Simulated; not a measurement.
# Cu_i (void) in SrO (Fm-3m), charge 0

How does the lattice of SrO (Fm-3m) respond to Cu_i (void) at charge 0, and which states lie at the filling edge? The model is a cell of 54 host atoms with 1 Cu put in.

Program: an electronic-structure code. Level of theory: plane-wave PAW DFT, r2SCAN; relaxation and single points of a defect supercell. Results are calculated unless marked as measured.

## Step 1: The structure

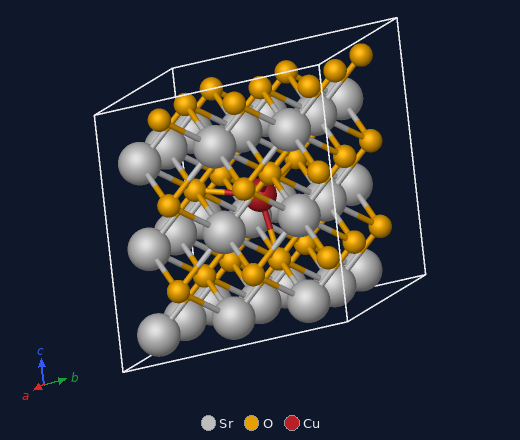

Start, viewed slightly off an axis; strontium light grey, oxygen orange, copper red. Bonds to atoms that aren't drawn are left out.

The cell holds 55 atoms: 27 Sr, 27 O and 1 Cu. Cell: a = 10.947 Å, b = 10.947 Å, c = 10.947 Å, α = 60.0°, β = 60.0°, γ = 60.0°. It derives from SrO (space group Fm-3m). Nearest the centre at fractional (0.250, 0.250, 0.917): Cu55 at 0.00 Å, O26 at 2.23 Å, Sr1 at 2.23 Å, Sr11 at 2.23 Å, O20 at 2.23 Å, Sr23 at 2.23 Å, O8 at 2.23 Å, O30 at 2.23 Å.

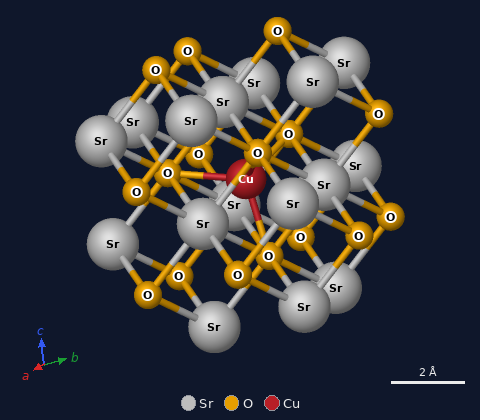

The atoms within 5 Å of the centre.

Screening for the image-charge correction: ε∞ = 3.86, ε0 = 21.43, computed on the host (DFPT, PBEsol, on the r2SCAN cell), and a cell off the functional's own equilibrium shifts the ionic part.

The cell's shortest repeat is 10.9 Å.

Spin is on, and the cell's moment is fixed at 1 μB.

## Step 2: Relaxing the atoms, r2SCAN

Each atom starts 0.05 Å or so off its site in a random direction: a symmetric start keeps its symmetry, and would miss off-centre moves and Jahn–Teller distortions. Forces are taken at one point at (¼, ¼, ¼). The electron count is odd, so at least one spin is unpaired; this run locks the moment at 1 μB.

The input, q0_M1.relax/input.yaml:

```yaml
crystal:
  lattice:
    - [0.0, 7.74040792, 7.74040792]
    - [7.74040792, 0.0, 7.74040792]
    - [7.74040792, 7.74040792, 0.0]
  atoms:
    - { symbol: Sr, position: [0.16666667, 0.16666667, 0.16666667] }
    - { symbol: O, position: [0.0, 0.0, 0.0] }
    - { symbol: Sr, position: [0.16666667, 0.16666667, 0.5] }
    - { symbol: O, position: [0.0, 0.0, 0.33333333] }
    - { symbol: Sr, position: [0.16666667, 0.16666667, 0.83333333] }
    - { symbol: O, position: [0.0, 0.0, 0.66666667] }
    - { symbol: Sr, position: [0.16666667, 0.5, 0.16666667] }
    - { symbol: O, position: [0.0, 0.33333333, 0.0] }
    - { symbol: Sr, position: [0.16666667, 0.5, 0.5] }
    - { symbol: O, position: [0.0, 0.33333333, 0.33333333] }
    - { symbol: Sr, position: [0.16666667, 0.5, 0.83333333] }
    - { symbol: O, position: [0.0, 0.33333333, 0.66666667] }
    - { symbol: Sr, position: [0.16666667, 0.83333333, 0.16666667] }
    - { symbol: O, position: [0.0, 0.66666667, 0.0] }
    - { symbol: Sr, position: [0.16666667, 0.83333333, 0.5] }
    - { symbol: O, position: [0.0, 0.66666667, 0.33333333] }
    - { symbol: Sr, position: [0.16666667, 0.83333333, 0.83333333] }
    - { symbol: O, position: [0.0, 0.66666667, 0.66666667] }
    - { symbol: Sr, position: [0.5, 0.16666667, 0.16666667] }
    - { symbol: O, position: [0.33333333, 0.0, 0.0] }
    - { symbol: Sr, position: [0.5, 0.16666667, 0.5] }
    - { symbol: O, position: [0.33333333, 0.0, 0.33333333] }
    - { symbol: Sr, position: [0.5, 0.16666667, 0.83333333] }
    - { symbol: O, position: [0.33333333, 0.0, 0.66666667] }
    - { symbol: Sr, position: [0.5, 0.5, 0.16666667] }
    - { symbol: O, position: [0.33333333, 0.33333333, 0.0] }
    - { symbol: Sr, position: [0.5, 0.5, 0.5] }
    - { symbol: O, position: [0.33333333, 0.33333333, 0.33333333] }
    - { symbol: Sr, position: [0.5, 0.5, 0.83333333] }
    - { symbol: O, position: [0.33333333, 0.33333333, 0.66666667] }
    - { symbol: Sr, position: [0.5, 0.83333333, 0.16666667] }
    - { symbol: O, position: [0.33333333, 0.66666667, 0.0] }
    - { symbol: Sr, position: [0.5, 0.83333333, 0.5] }
    - { symbol: O, position: [0.33333333, 0.66666667, 0.33333333] }
    - { symbol: Sr, position: [0.5, 0.83333333, 0.83333333] }
    - { symbol: O, position: [0.33333333, 0.66666667, 0.66666667] }
    - { symbol: Sr, position: [0.83333333, 0.16666667, 0.16666667] }
    - { symbol: O, position: [0.66666667, 0.0, 0.0] }
    - { symbol: Sr, position: [0.83333333, 0.16666667, 0.5] }
    - { symbol: O, position: [0.66666667, 0.0, 0.33333333] }
    - { symbol: Sr, position: [0.83333333, 0.16666667, 0.83333333] }
    - { symbol: O, position: [0.66666667, 0.0, 0.66666667] }
    - { symbol: Sr, position: [0.83333333, 0.5, 0.16666667] }
    - { symbol: O, position: [0.66666667, 0.33333333, 0.0] }
    - { symbol: Sr, position: [0.83333333, 0.5, 0.5] }
    - { symbol: O, position: [0.66666667, 0.33333333, 0.33333333] }
    - { symbol: Sr, position: [0.83333333, 0.5, 0.83333333] }
    - { symbol: O, position: [0.66666667, 0.33333333, 0.66666667] }
    - { symbol: Sr, position: [0.83333333, 0.83333333, 0.16666667] }
    - { symbol: O, position: [0.66666667, 0.66666667, 0.0] }
    - { symbol: Sr, position: [0.83333333, 0.83333333, 0.5] }
    - { symbol: O, position: [0.66666667, 0.66666667, 0.33333333] }
    - { symbol: Sr, position: [0.83333333, 0.83333333, 0.83333333] }
    - { symbol: O, position: [0.66666667, 0.66666667, 0.66666667] }
    - { symbol: Cu, position: [0.25, 0.25, 0.916667] }
  host:
    repeats: [3, 3, 3]
    atoms:
      - { symbol: Sr, position: [0.5, 0.5, 0.5] }
      - { symbol: O, position: [0.0, 0.0, 0.0] }
basis:
  ecutwfc: 500
  xc_grid: 2
hamiltonian:
  xc: r2scan
  pseudopotentials: { kind: paw, paw: { folder: soft_1 } }
kpoints:
  mp_grid: { grid: [1, 1, 1], shift: [0.25, 0.25, 0.25] }
magnetization:
  spin_polarized: true
  initial_magnetization: 1
  spin_locking: { lock_magnetization: hard }
scf:
  occupations: { method: fixed }
  max_iter: 60
output:
  forces: true
  charged_corrections:
    epsilon: 3.86
    static_epsilon: 21.43
    defect_position: [0.25, 0.25, 0.916667]
relax:
  f_tol: 0.02
  max_steps: 80
  random_displacement: { amplitude: 0.05, seed: 7982 }
checkpoint:
  write: "../q0_M1.relax.run"
  compress: false
  write_wavefunctions: true
  write_every: 100000
```

Command:

```
> dft run input.yaml --threads 4 --pin off --max-ram 15073MiB --backend cpu --events-out ev --progress --plain --runs-dir out
```

Numbers of over 12 decimals in the logs are rounded to 6 here.

The program printed:

```text
[... repeated set-up lines and file paths are left out, and long positions are rounded to six places ...]
Warning: This run holds its total moment fixed (magnetization.spin_locking.lock_magnetization: hard) and mixes its density by anderson or broyden (scf.mixing.algorithm, typed or taken by auto). [...]
Engine: dft, aarch64-unknown-linux-gnu
Pseudopotentials: kind: paw
Pseudopotential: Sr, paw, valence charge 10, recommended cutoff 500 eV (meta_gga), soft_1/Sr.paw
Pseudopotential: O, paw, valence charge 6, recommended cutoff 500 eV (meta_gga), soft_1/O.paw
Pseudopotential: Cu, paw, valence charge 19, recommended cutoff 500 eV (meta_gga), soft_1/Cu.paw
Functional definition: r2SCAN
  parameter k0 = 0.174
  parameter k1 = 0.065
  parameter a1 = 4.9479
  exchange = r2scan_x(k0 = k0, k1 = k1, a1 = a1)
  correlation = r2scan_c
Crystal: 55 atoms, lattice volume = 927.516 Å³
Basis set: ecut = 500 eV, 23505 PW (Γ), exchange–correlation on 160×160×160 points (8 copies of the dense FFT grid, shifted against one another)
Bands: 281, of which v1, the nominal top of the filled ones, is band 226 counted from 1 (225 counted from 0)
Symmetry: 1 space group operations
k-points: 1
Non-local potential: Sr, projectors of the file, l = 0: 3, l = 1: 2, l = 2: 2
Non-local potential: O, projectors of the file, l = 0: 2, l = 1: 2, l = 2: 1
Non-local potential: Cu, projectors of the file, l = 0: 3, l = 1: 2, l = 2: 3, l = 3: 1
PAW form: soft (Blöchl's): semilocal exchange-correlation on the pseudo side does not see the compensation charge
PAW frozen core: Sr, regenerated for the run's functional (the file was generated under x = pbe(κ = 0.804, μ = 0.219515), c = pbe(β = 0.066725))
PAW frozen core: O, regenerated for the run's functional (the file was generated under x = pbe(κ = 0.804, μ = 0.219515), c = pbe(β = 0.066725))
PAW frozen core: Cu, regenerated for the run's functional (the file was generated under x = pbe(κ = 0.804, μ = 0.219515), c = pbe(β = 0.066725))
PAW one-centre angular grid: Sr, 302 points (default); XC on 160 Gauss nodes
PAW one-centre angular grid: O, 302 points (default); XC on 160 Gauss nodes
PAW one-centre angular grid: Cu, 590 points (default); XC on 160 Gauss nodes
Initial density: superposition of atomic densities (chi_scale 0.1, normalization cell, long waves kept (reshape's long-wave potential 0.09 eV rms))
Starting moments: Σ|m| = 1 μB on 55 of 55 sites
Initial wavefunctions: pseudopotential atomic-orbital guess
Functional: x = r2scan, c = r2scan; τ floored in thin density (d = 2e-4 eV/Å³)
SCF iter   1: F=—  HF=-118055.134460 eV  |F-HF|=—  |Δ(HF+E_count)|=         —  Δρ=4.10e-2 (↑4.10e-2 ↓4.04e-2)  dr2=4.96e1  dr2_τ=5.04e-1  dr2_m=8.95e-3  M=1.000 μB ∫|m|=1.008 μB  β_m=1.20  ethr=3.10e-3  ⟨swp⟩=6.0  Hψ=2014  notcnv=0  defer=104
preconditioner: auto → Resta (q_TF=auto, 2.419 Å⁻¹)  ε∞=3.4  [insulator: Δε(μ)=0.200 eV  Ē_g=15.565 eV  n_scr=228 (ndim 8)  ℏωp=24.0 eV  f_vac=0.000  ε∞_Penn≈3.4]
spin=Collinear: Resta preconditioning applied to the charge; magnetization (m = ρ↑ − ρ↓) channel mixes plain (no charge-response kernel on spin).
SCF iter   2: F=—  HF=-118051.721207 eV  |F-HF|=—  |Δ(HF+E_count)|=    3.41e0  Δρ=1.68e-2 (↑1.68e-2 ↓1.67e-2)  dr2=9.88e0  dr2_τ=1.80e-1  dr2_m=4.46e-3  M=1.000 μB ∫|m|=1.076 μB  β_m=1.20  ethr=3.10e-3  ⟨swp⟩=3.0  Hψ=1250  notcnv=0  defer=105  κ⁻¹=1.0e0(r=1)
SCF iter   3: F=—  HF=-118051.907550 eV  |F-HF|=—  |Δ(HF+E_count)|=   1.86e-1  Δρ=1.09e-2 (↑1.09e-2 ↓1.08e-2)  dr2=5.05e0  dr2_τ=3.91e-2  dr2_m=8.51e-4  M=1.000 μB ∫|m|=1.083 μB  β_m=1.20  ethr=2.19e-3  ⟨swp⟩=2.0  Hψ=1058  notcnv=0  defer=106  κ⁻¹=6.4e-2(r=2)
SCF iter   4: F=—  HF=-118052.898108 eV  |F-HF|=—  |Δ(HF+E_count)|=   9.91e-1  Δρ=6.59e-3 (↑6.59e-3 ↓6.47e-3)  dr2=1.85e0  dr2_τ=1.51e-2  dr2_m=5.10e-4  M=1.000 μB ∫|m|=1.089 μB  β_m=1.20  ethr=1.12e-3  ⟨swp⟩=2.5  Hψ=783  notcnv=0  defer=106  κ⁻¹=2.6e-2(r=3)
SCF iter   5: F=—  HF=-118053.345119 eV  |F-HF|=—  |Δ(HF+E_count)|=   4.47e-1  Δρ=2.77e-3 (↑2.69e-3 ↓2.77e-3)  dr2=2.01e-1  dr2_τ=2.49e-3  dr2_m=1.38e-4  M=1.000 μB ∫|m|=1.094 μB  β_m=1.20  ethr=4.11e-4  ⟨swp⟩=3.0  Hψ=865  notcnv=0  defer=107  κ⁻¹=1.2e-3(r=4)
SCF iter   6: F=—  HF=-118053.363133 eV  |F-HF|=—  |Δ(HF+E_count)|=   1.80e-2  Δρ=1.63e-3 (↑1.63e-3 ↓1.49e-3)  dr2=5.99e-2  dr2_τ=8.92e-4  dr2_m=1.55e-4  M=1.000 μB ∫|m|=1.097 μB  β_m=1.20  ethr=4.45e-5  ⟨swp⟩=2.5  Hψ=645  notcnv=0  defer=107  κ⁻¹=4.4e-4(r=5)
SCF iter   7: F=—  HF=-118053.376642 eV  |F-HF|=—  |Δ(HF+E_count)|=   1.35e-2  Δρ=5.34e-4 (↑5.34e-4 ↓4.25e-4)  dr2=5.78e-3  dr2_τ=7.16e-5  dr2_m=7.99e-5  M=1.000 μB ∫|m|=1.099 μB  β_m=1.20  ethr=1.33e-5  ⟨swp⟩=3.0  Hψ=785  notcnv=0  defer=107  κ⁻¹=5.5e-5(r=6)
SCF iter   8: F=—  HF=-118053.380904 eV  |F-HF|=—  |Δ(HF+E_count)|=   4.26e-3  Δρ=3.25e-4 (↑2.83e-4 ↓3.25e-4)  dr2=1.90e-3  dr2_τ=1.88e-5  dr2_m=6.98e-6  M=1.000 μB ∫|m|=1.097 μB  β_m=1.20  ethr=1.28e-6  ⟨swp⟩=2.0  Hψ=921  notcnv=0  defer=107  κ⁻¹=2.0e-5(r=7)
SCF iter   9: F=—  HF=-118053.381517 eV  |F-HF|=—  |Δ(HF+E_count)|=   6.13e-4  Δρ=1.92e-4 (↑1.92e-4 ↓1.83e-4)  dr2=6.26e-4  dr2_τ=7.24e-6  dr2_m=5.23e-7  M=1.000 μB ∫|m|=1.096 μB  β_m=1.20  ethr=4.21e-7  ⟨swp⟩=2.5  Hψ=642  notcnv=0  defer=107  κ⁻¹=1.6e-6(r=8)
SCF iter  10: F=—  HF=-118053.381665 eV  |F-HF|=—  |Δ(HF+E_count)|=   1.48e-4  Δρ=9.07e-5 (↑9.07e-5 ↓8.95e-5)  dr2=1.63e-4  dr2_τ=1.21e-6  dr2_m=6.67e-8  M=1.000 μB ∫|m|=1.096 μB  β_m=1.20  ethr=1.39e-7  ⟨swp⟩=2.0  Hψ=699  notcnv=0  defer=107  κ⁻¹=3.1e-6(r=8)
SCF iter  11: F=—  HF=-118053.381646 eV  |F-HF|=—  |Δ(HF+E_count)|=   1.99e-5  Δρ=1.86e-5 (↑1.86e-5 ↓1.43e-5)  dr2=6.29e-6  dr2_τ=1.69e-7  dr2_m=2.17e-7  M=1.000 μB ∫|m|=1.096 μB  β_m=1.20  ethr=2.22e-9  ⟨swp⟩=4.5  Hψ=2104  notcnv=0  κ⁻¹=1.6e-6(r=8)
SCF iter  12: F=-118053.381650 eV  HF=-118053.381648 eV  |F-HF|=2.19e-6  |Δ(HF+E_count)|=   2.23e-6  Δρ=8.99e-6 (↑8.87e-6 ↓8.99e-6)  dr2=1.14e-6  dr2_τ=4.55e-8  dr2_m=5.52e-9  M=1.000 μB ∫|m|=1.096 μB  ethr=1.39e-9  ⟨swp⟩=4.0  Hψ=1529  notcnv=0
SCF 1 converged in 12 iterations: F = -118053.381650 eV  dr2 = 1.14e-6
  greatest PAW one-centre occupation: 1.002 electrons in one spin orbital (limit 2), on the Cu atom at site 54 (counted from 0), in its partial waves of l = 0
relax step   1: F+E_penalty+E_count = -118053.38164995 eV  Δ(F+E_penalty+E_count) = +0.000e0 eV  max|allowed force component| = 3.151e0 eV/Å  Δτ_max = 0.0000 Å  (12 SCF iters, dr2 threshold 1.00e-5 eV, accepted)
[... the SCF cycles and remarks between the steps are left out from here to the last step ...]
relax step   2: F+E_penalty+E_count = -118055.70155289 eV  Δ(F+E_penalty+E_count) = -2.320e0 eV  max|allowed force component| = 9.095e-1 eV/Å  Δτ_max = 0.1949 Å  (9 SCF iters, dr2 threshold 1.00e-4 eV, accepted)
relax step   3: F+E_penalty+E_count = -118056.00982659 eV  Δ(F+E_penalty+E_count) = -3.083e-1 eV  max|allowed force component| = 3.172e-1 eV/Å  Δτ_max = 0.1384 Å  (8 SCF iters, dr2 threshold 5.17e-5 eV, accepted)
relax step   4: F+E_penalty+E_count = -118056.04583293 eV  Δ(F+E_penalty+E_count) = -3.601e-2 eV  max|allowed force component| = 1.332e-1 eV/Å  Δτ_max = 0.0525 Å  (7 SCF iters, dr2 threshold 8.38e-6 eV, accepted)
relax step   5: F+E_penalty+E_count = -118056.05164128 eV  Δ(F+E_penalty+E_count) = -5.808e-3 eV  max|allowed force component| = 4.370e-2 eV/Å  Δτ_max = 0.0143 Å  (7 SCF iters, dr2 threshold 2.16e-6 eV, accepted)
SCF iter   1: F=—  HF=-118056.051359 eV  |F-HF|=—  |Δ(HF+E_count)|=         —  Δρ=1.98e-4 (↑1.98e-4 ↓1.90e-4)  dr2=8.70e-4  dr2_τ=3.25e-3  dr2_m=2.40e-6  M=1.000 μB ∫|m|=1.135 μB  β_m=1.20  ethr=3.13e-6  ⟨swp⟩=6.0  Hψ=1222  notcnv=0  defer=107
SCF iter   2: F=—  HF=-118056.051743 eV  |F-HF|=—  |Δ(HF+E_count)|=   3.84e-4  Δρ=1.15e-4 (↑1.15e-4 ↓1.15e-4)  dr2=3.18e-4  dr2_τ=6.17e-6  dr2_m=1.61e-7  M=1.000 μB ∫|m|=1.135 μB  β_m=1.20  ethr=1.93e-7  ⟨swp⟩=2.0  Hψ=1007  notcnv=0  defer=107  κ⁻¹=1.0e0(r=1)
SCF iter   3: F=—  HF=-118056.051660 eV  |F-HF|=—  |Δ(HF+E_count)|=   8.32e-5  Δρ=6.42e-5 (↑6.42e-5 ↓6.42e-5)  dr2=9.38e-5  dr2_τ=1.95e-6  dr2_m=4.53e-8  M=1.000 μB ∫|m|=1.135 μB  β_m=1.20  ethr=7.04e-8  ⟨swp⟩=2.5  Hψ=821  notcnv=0  defer=104  κ⁻¹=2.1e-2(r=2)
SCF iter   4: F=—  HF=-118056.053439 eV  |F-HF|=—  |Δ(HF+E_count)|=   1.78e-3  Δρ=1.78e-5 (↑1.78e-5 ↓1.78e-5)  dr2=8.17e-6  dr2_τ=1.77e-7  dr2_m=1.32e-8  M=1.000 μB ∫|m|=1.135 μB  β_m=1.20  ethr=2.08e-8  ⟨swp⟩=2.0  Hψ=802  notcnv=0  defer=95  κ⁻¹=1.0e-3(r=3)
SCF iter   5: F=—  HF=-118056.053441 eV  |F-HF|=—  |Δ(HF+E_count)|=   1.77e-6  Δρ=9.58e-6 (↑9.58e-6 ↓9.50e-6)  dr2=2.86e-6  dr2_τ=3.81e-8  dr2_m=4.95e-9  M=1.000 μB ∫|m|=1.135 μB  β_m=1.20  ethr=1.81e-9  ⟨swp⟩=3.0  Hψ=747  notcnv=0  defer=95  κ⁻¹=2.2e-4(r=4)
SCF iter   6: F=—  HF=-118056.053442 eV  |F-HF|=—  |Δ(HF+E_count)|=   4.05e-7  Δρ=3.22e-6 (↑2.80e-6 ↓3.22e-6)  dr2=3.10e-7  dr2_τ=5.31e-9  dr2_m=9.94e-9  M=1.000 μB ∫|m|=1.135 μB  β_m=1.20  ethr=6.33e-10  ⟨swp⟩=2.5  Hψ=814  notcnv=0  defer=95  κ⁻¹=6.1e-5(r=5)
SCF iter   7: F=-118056.053442 eV  HF=-118056.053442 eV  |F-HF|=1.10e-8  |Δ(HF+E_count)|=   6.39e-8  Δρ=1.56e-6 (↑1.56e-6 ↓1.55e-6)  dr2=6.12e-8  dr2_τ=1.31e-9  dr2_m=3.20e-10  M=1.000 μB ∫|m|=1.135 μB  ethr=2.22e-11  ⟨swp⟩=4.5  Hψ=1805  notcnv=0
SCF 6 converged in 7 iterations: F = -118056.053442 eV  dr2 = 6.12e-8
relax step   6: F+E_penalty+E_count = -118056.05344173 eV  Δ(F+E_penalty+E_count) = -1.800e-3 eV  max|allowed force component| = 8.167e-3 eV/Å  Δτ_max = 0.0062 Å  (7 SCF iters, accepted)
NSCF: frozen V_eff on 1 k-points
the band table was solved once a step of the walk had ended and its energy, with any forces and stress, was formed, with the checks that follow a solve (2883 applications of the Hamiltonian). They found nothing against the state; [...]
iter 1 solved again at ethr=1.36e-11 eV; its pass at ethr=3.10e-3 eV (dr2=6.12e-8 eV) is discarded
SCF iter   1: F=—  HF=-118056.053442 eV  |F-HF|=—  |Δ(HF+E_count)|=         —  Δρ=1.56e-6 (↑1.56e-6 ↓1.55e-6)  dr2=6.12e-8  dr2_τ=1.31e-9  dr2_m=3.21e-10  M=1.000 μB ∫|m|=1.135 μB  β_m=1.20  ethr=1.36e-11  ⟨swp⟩=1.0  Hψ=1566  notcnv=0
SCF iter   2: F=-118056.053442 eV  HF=-118056.053442 eV  |F-HF|=9.53e-9  |Δ(HF+E_count)|=   8.60e-9  Δρ=1.14e-6 (↑1.13e-6 ↓1.14e-6)  dr2=3.47e-8  dr2_τ=6.42e-10  dr2_m=1.63e-11  M=1.000 μB ∫|m|=1.135 μB  ethr=1.36e-11  ⟨swp⟩=3.0  Hψ=1194  notcnv=0
SCF 7 converged in 2 iterations: F = -118056.053442 eV  dr2 = 3.47e-8
NSCF: frozen V_eff on 1 k-points
the band table was solved once a step of the walk had ended and its energy, with any forces and stress, was formed, with the checks that follow a solve (1981 applications of the Hamiltonian). They found nothing against the state; [...]
SCF converged after 2 iterations
Stability not checked: this state was not tested for a lower state beside it, because the mixer in use, unlike msr1, does not test its closes by its own steps (another_mixer; see scf.mixing.algorithm and scf.lower_state_search)
Magnetization: 1.0000 μB (226.0000 up, 225.0000 down)
Absolute magnetization: 1.1383 μB (∫|ρ↑−ρ↓|, with the PAW one-centre terms)
Spin contamination: 0.0006 ħ² per cell (⟨S²⟩ above its minimum at these occupations)
Per-site moments (μB) at R_I (Å): [(0.010115, 1.014713), (-0.00128959, 1.015688), (0.011509, 1.057606), [... 52 left out ...]
Free energy (F): -118056.053442 eV
Harris-Foulkes:  -118056.053442 eV  (|F-HF|=9.53e-9)
Internal energy: -118056.053442 eV  (E = F + TS)
E sigma→0 (E₀):  -118056.053442 eV
Fermi energy:    11.857035 (↑ 11.857035, ↓ 8.576609) eV
--- Per-component energies (eV) ---
  E_band       = -2325.144239
  E_kinetic    = 11225.851762
  E_local      = -31398.729192  (includes V_loc(G=0)·N_el)
  E_nonlocal   = 8588.843346
  E_hartree    = 9776.882336
  E_xc         = -6492.646663
  E_vxc        = -7539.835862  (∫ρ·V_xc dr)
  E_paw        = -79504.674344  (= ΣΔE_a)
  E_vpaw       = -3187.019687  (= ΣTr[D̂ρ^β])
  E_aug_tail   = 0.007806  (compensation charges beyond the density's cutoff)
  E_vtau       = 431.974428  (kinetic-family band-sum trace: ∫τ·v_τ [+ j·A + Jᵃ·Aᵃ] dr)
  E_ewald      = -30246.481997
  E_core_change = -5.106495  (= ΣΔE_core)
  E_smearing   = -0.000000  (= −TS)
  E_closure    = 0.000000  (closes the sum)
  Σ components = -118056.053442   (vs F -118056.053442, Δ=0.00e0)
--- Forces (eV/Å), atoms counted from 1 ---
  atom   1  Sr    -0.00148485    -0.00633034    -0.00087072
  atom   2  O     -0.00039928     0.00088851    -0.00050963
  [... 2 atoms left out ...]
  atom   5  Sr    -0.00764769    -0.00597617    -0.00621680
  [... 2 atoms left out ...]
  atom   8  O      0.00378071    -0.00065791    -0.00079347
  [... 1 atom left out ...]
  atom  10  O      0.00350855    -0.00077033     0.00176968
  atom  11  Sr     0.00043716     0.00028383    -0.00076070
  [... 8 atoms left out ...]
  atom  20  O      0.00228522     0.00008429     0.00152379
  [... 2 atoms left out ...]
  atom  23  Sr    -0.00469562     0.00029143     0.00140177
  [... 2 atoms left out ...]
  atom  26  O      0.00104488    -0.00010396    -0.00161690
  [... 3 atoms left out ...]
  atom  30  O      0.00289935     0.00082611    -0.00077890
  [... 24 atoms left out ...]
  atom  55  Cu    -0.00086844     0.00332796     0.00030068
  max |Σ_I F_I| component: 4.69e-3 eV/Å
--- Band table (eV) ---
  k-point 0 ↑: bands = ["-105.7419", "-61.6348", "-61.6265", "-61.6249", [... 273 left out ...] "15.7855", "15.7859", "16.0723", "16.1156"]
  k-point 0 ↓: bands = ["-105.7574", "-61.6448", "-61.6416", "-61.6401", [... 273 left out ...] "15.8100", "15.8104", "16.1191", "16.1413"]
--- Relaxed structure (6 steps of the walk, 6 accepted, 0 SCFs on fresh bases) ---
  F+E_penalty+E_count = -118056.05344173 eV   max|allowed force component| = 8.167e-3 eV/Å
  atoms:
    - { symbol: Sr, position: [0.156564, 0.156791, 0.197865] }
    - { symbol: O, position: [-0.002547, -0.002175, 0.001919] }
    [... 2 atoms left out ...]
    - { symbol: Sr, position: [0.155840, 0.156169, 0.822658] }
    [... 2 atoms left out ...]
    - { symbol: O, position: [0.009031, 0.331034, -0.002609] }
    [... 1 atom left out ...]
    - { symbol: O, position: [-0.002437, 0.334751, 0.336676] }
    - { symbol: Sr, position: [0.156543, 0.531334, 0.823265] }
    [... 8 atoms left out ...]
    - { symbol: O, position: [0.330729, 0.009288, -0.002546] }
    [... 2 atoms left out ...]
    - { symbol: Sr, position: [0.530745, 0.156954, 0.823400] }
    [... 2 atoms left out ...]
    - { symbol: O, position: [0.330099, 0.330387, -0.003216] }
    [... 3 atoms left out ...]
    - { symbol: O, position: [0.330752, 0.331044, 0.675699] }
    [... 24 atoms left out ...]
    - { symbol: Cu, position: [0.249347, 0.250041, 0.916531] }
```

Elapsed: 5 min, on 4 threads of Arm Neoverse V1, shared host; peak memory 4 GiB; 20 min of CPU time.

(Part 1 of 2 ends here.)

[Logs are printed without paths, hosts, clocks, repeated set-up lines and the standing remarks that a program may print on its own settings, such as how far it seeks lower states.]

[Hosts, paths, dates, database ids (printed as entryN), source tags and the programs' standing remarks are cut or masked in the printed files.]

[A defect's name tells the site on which it was built; relaxed atoms can leave that site.]

[For some hosts the program warned that the k-mesh of the response run may be too coarse for force constants and the static dielectric constant; such warnings are not shown here.]
